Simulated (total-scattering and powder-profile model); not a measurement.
# Pair distribution function of ZnO

Zincite (ZnO), hexagonal, space group P6₃mc (No. 186), with a = 3.249 Å and c = 5.206 Å. Total scattering of X-rays by this structure would give the G(r) below, computed and cut at Q = 18 Å⁻¹.

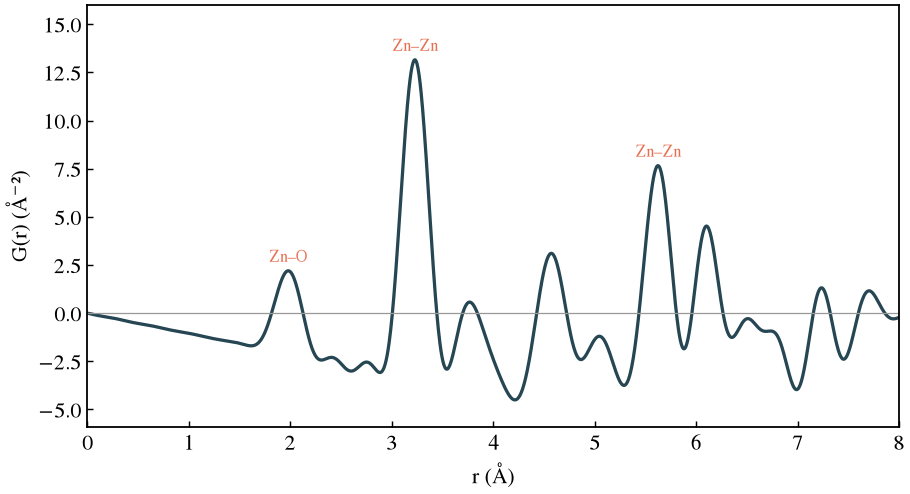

Zn–O pairs make the first peak, at 1.98 Å. In the structure Zn has four O neighbours at 1.98 Å. Next come O–O pairs at 3.21 to 3.25 Å, Zn–Zn pairs at 3.21 to 3.25 Å and Zn–O pairs at 3.23 Å. Below the first distance there are no pairs, so G(r) falls along −4πρ₀r, here with ρ₀ = 0.084 atoms/Å³; the ripples on that line and between the peaks come from the cut at Q = 18 Å⁻¹. With X-rays a pair counts by the product of its electrons: Zn–Zn weighs 14 times as much as O–O.
